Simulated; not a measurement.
## Rb: single-point calculation

The run: single-point calculation of Rb (2 atoms in the cell). Method and program: DFT PBE+D3(BJ), scalar-relativistic, plane waves, PAW, no spin polarisation.

The structure derives from a Materials Project entry. Figures and captions count atoms from 1; the log counts them from 0 in places.

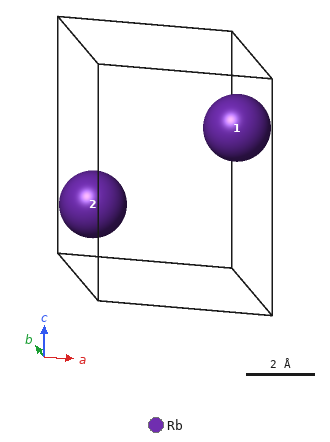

The structure (spheres-only view of the cell of the calculation, seen slightly off an axis; atoms are numbered from 1 in the order of the input).

## Summary

- outcome: converged
- space group (tolerance 0.01 Å): Cmcm (63)
- electrons treated: 18
- free energy: −6534.8706 eV
- Fermi energy: 1.860 eV
- gap on the k-point mesh: none (metallic)
- pressure: −0.17 GPa
- largest force (length of the vector): 0.002 eV/Å
- hardware: 1 thread of Arm Neoverse V2, 24 GiB of memory available, shared host
- wall time: 24 s
- peak memory: 0.61 GiB

## The input
```yaml
crystal:
  lattice:
    - [2.6970537375, -4.7200999274, 0.0]
    - [2.6970537375, 4.7200999274, 0.0]
    - [0.0, 0.0, 7.3089823833]
  atoms:
    - { symbol: Rb, position: [0.8359965595, 0.1640034405, 0.75] }
    - { symbol: Rb, position: [0.1640034405, 0.8359965595, 0.25] }
basis:
  ecutwfc: 420
kpoints:
  mp_grid: { grid: [12, 12, 6] }
hamiltonian:
  xc: pbe
  dispersion: d3bj
scf:
  occupations: { method: gaussian, width: 0.15 }
output:
  forces: true
  stress: true
  eigenvalues: true
  write_density: true
  write_potential: true
  elf: true
  volumetric_format: npy
```

Run as:
```bash
dft run input.yaml --threads 1 --pin off --max-ram 2048MiB --backend cpu --events-out ev --progress --plain --runs-dir out
```

## What the program printed
```
Engine: dft, aarch64-unknown-linux-gnu
Pseudopotentials: kind: paw
Pseudopotential: Rb, paw, valence charge 9, recommended cutoff 420 eV (normal), Rb.paw
Functional definition: PBE
  parameter kappa = 0.804
  parameter beta = 0.06672455060314922
  exchange = pbe_x(kappa = kappa, mu = beta*pi^2/3)
  correlation = pbe_c(beta = beta)
Crystal: 2 atoms, lattice volume = 186.092 Å³
Basis set: ecut = 420 eV, 3587 PW (Γ), exchange–correlation on 80×80×100 points (8 copies of the dense FFT grid, shifted against one another)
Bands: 13, of which v1, the nominal top of the filled ones, is band 9 counted from 1 (8 counted from 0)
Symmetry: 8 space group operations
Space group: Cmcm (ITA 63), of the structure as read, at distance tolerance 5.7e-5 Å
k-points: 172 of 864
Non-local potential: Rb, projectors of the file, l = 0: 3, l = 1: 2, l = 2: 2
PAW form: soft (Blöchl's): semilocal exchange-correlation on the pseudo side does not see the compensation charge
PAW one-centre angular grid: Rb, 110 points (default); XC on 64 Gauss nodes
Initial density: superposition of atomic densities (neutral atoms: chi_scale 0, normalization atom), corrected by the library's trained network
Initial wavefunctions: pseudopotential atomic-orbital guess
Functional: x = pbe(κ = 0.804, μ = 0.2195149727645171), c = pbe(β = 0.06672455060314922)
SCF iter   1: F=—  HF=-6534.869691 eV  |F-HF|=—  |Δ(HF+E_count)|=         —  Δρ=1.93e-4  dr2=7.49e-5  ethr=1.77e-3  ⟨swp⟩=7.1  Hψ=14731  notcnv=0
preconditioner: auto → Kerker (q_TF=auto, 1.848 Å⁻¹)  [metal: Δε(μ)=0.038 eV  Ē_g=2.234 eV  σ=0.150 eV  W_gap=0.14  n_scr=22 (ndim 8)  ℏωp=3.8 eV  f_vac=0.000  D(μ)=1.66/eV (n_scr^D=2)]
SCF iter   2: F=—  HF=-6534.870582 eV  |F-HF|=—  |Δ(HF+E_count)|=   8.91e-4  Δρ=1.06e-4  dr2=1.22e-5  ethr=4.16e-7  ⟨swp⟩=3.1  Hψ=6460  notcnv=0
SCF iter   3: F=—  HF=-6534.870598 eV  |F-HF|=—  |Δ(HF+E_count)|=   1.63e-5  Δρ=4.77e-5  dr2=3.93e-6  ethr=6.77e-8  ⟨swp⟩=2.9  Hψ=3533  notcnv=0
SCF iter   4: F=—  HF=-6534.870608 eV  |F-HF|=—  |Δ(HF+E_count)|=   1.02e-5  Δρ=1.18e-5  dr2=3.90e-7  ethr=2.18e-8  ⟨swp⟩=3.0  Hψ=3515  notcnv=0
iter 5 did not close the SCF: its close was put off for the readings that it lacked (scf_convergence_deferred on its scf_iter line)
SCF iter   5: F=-6534.870609 eV  HF=-6534.870609 eV  |F-HF|=2.67e-8  |Δ(HF+E_count)|=   3.66e-7  Δρ=5.53e-6  dr2=8.73e-8  ethr=2.16e-9  ⟨swp⟩=1.9  Hψ=2481  notcnv=0
SCF iter   6: F=-6534.870609 eV  HF=-6534.870609 eV  |F-HF|=6.12e-10  |Δ(HF+E_count)|=   3.49e-8  Δρ=3.19e-6  dr2=2.66e-8  ethr=4.85e-10  ⟨swp⟩=7.7  Hψ=16233  notcnv=0
SCF 1 converged in 6 iterations: F = -6534.870609 eV  dr2 = 2.66e-8
  greatest PAW one-centre occupation: 0.975 electrons in one spin orbital (limit 2), on the Rb atom at site 1 (counted from 0), in its partial waves of l = 0
```

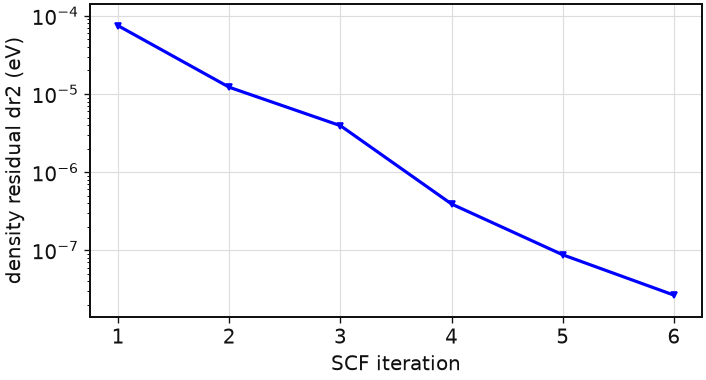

Convergence of the self-consistent field: density residual dr2 against the SCF iteration. The residual falls at every step.

```
SCF converged after 6 iterations
Free energy (F): -6534.870609 eV
Harris-Foulkes:  -6534.870609 eV  (|F-HF|=6.12e-10)
Internal energy: -6534.851894 eV  (E = F + TS)
E sigma→0 (E₀):  -6534.861251 eV
Entropy (-TS):   -0.018714 eV (-9.357 meV/atom)
Fermi energy:    1.859784 eV
--- Per-component energies (eV) ---
  E_band       = -239.906755
  E_kinetic    = 381.404517
  E_local      = -1432.526949  (includes V_loc(G=0)·N_el)
  E_nonlocal   = 347.195323
  E_hartree    = 404.100765
  E_xc         = -258.448793
  E_vxc        = -270.235718  (∫ρ·V_xc dr)
  E_paw        = -5236.043356  (= ΣΔE_a)
  E_vpaw       = -73.948544  (= ΣTr[D̂ρ^β])
  E_aug_tail   = -0.000002  (compensation charges beyond the density's cutoff)
  E_ewald      = -740.336101
  E_disp       = -0.197297  (pairwise vdW)
  E_smearing   = -0.018714  (= −TS)
  E_closure    = 0.000000  (closes the sum)
  Σ components = -6534.870609   (vs F -6534.870609, Δ=0.00e0)
--- Forces (eV/Å), atoms counted from 1 ---
  atom   1  Rb     0.00000000     0.00205918     0.00000000
  atom   2  Rb     0.00000000    -0.00205918     0.00000000
  max |Σ_I F_I| component: 0.00e0 eV/Å
--- Stress (GPa, compression-positive) ---
       -0.330276       0.000000       0.000000
        0.000000      -0.317852       0.000000
        0.000000       0.000000       0.152821
  P = ⅓ Tr σ = -0.1651 GPa (-1.651 kbar)
--- Band table (eV; the first three rows and the last of 172) ---
  k-point 0: bands = ["-27.0753", "-27.0678", "-11.2347", "-11.1536", "-11.1502", "-11.1211", "-11.1204", "-11.1084", "-0.0876", "2.4381", "3.1526", "4.8716", "4.9659"]
  k-point 1: bands = ["-27.0748", "-27.0683", "-11.2266", "-11.1514", "-11.1483", "-11.1230", "-11.1227", "-11.1173", "0.0120", "2.0019", "3.5535", "4.8235", "4.9040"]
  k-point 2: bands = ["-27.0734", "-27.0697", "-11.2042", "-11.1454", "-11.1429", "-11.1410", "-11.1287", "-11.1284", "0.3032", "1.3537", "4.1610", "4.7926", "4.8517"]
  k-point 171: bands = ["-27.0707", "-27.0707", "-11.2134", "-11.2134", "-11.1437", "-11.1437", "-11.1249", "-11.1249", "2.2107", "2.2107", "2.6615", "2.6615", "4.5485"]
```

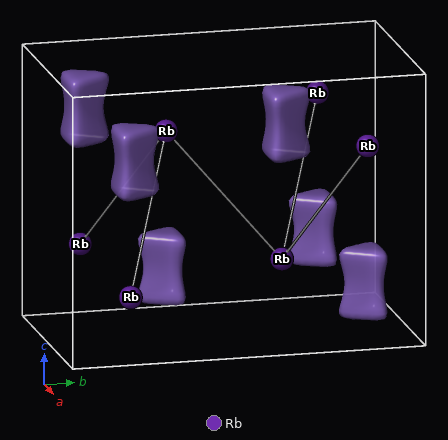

Isosurface of the ELF at 0.4 (purple), seen slightly off an axis. Only the valence region is drawn (cores and ρ < 0.01 e/Å³ removed). Sticks mark near contacts. The outline is the cell set on symmetry axes. Values along the shortest contacts: Rb–Rb (4.79 Å): the ELF is about 0.15 at the midpoint; no shared electron pair. Core electrons are frozen (PAW), so the fields are smoothed inside the atomic spheres.

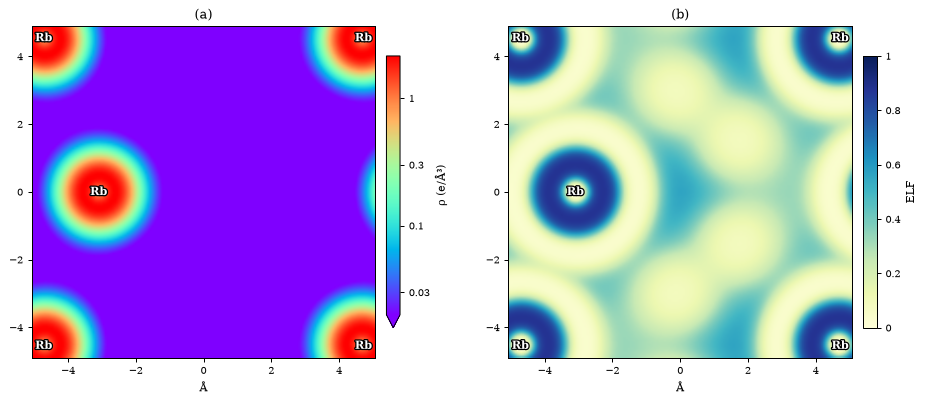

(a) valence electron density; (b) electron localisation function on the (101̄) plane of the conventional cell. The section cuts through Rb sites. Away from the nuclei the density in this plane falls to 0.01 e/Å³ at its lowest. The ELF has a maximum of about 0.55 in the space between the atoms. The strong features right at Rb lie inside the PAW spheres (semicore, d or f shells) and say nothing about bonding.
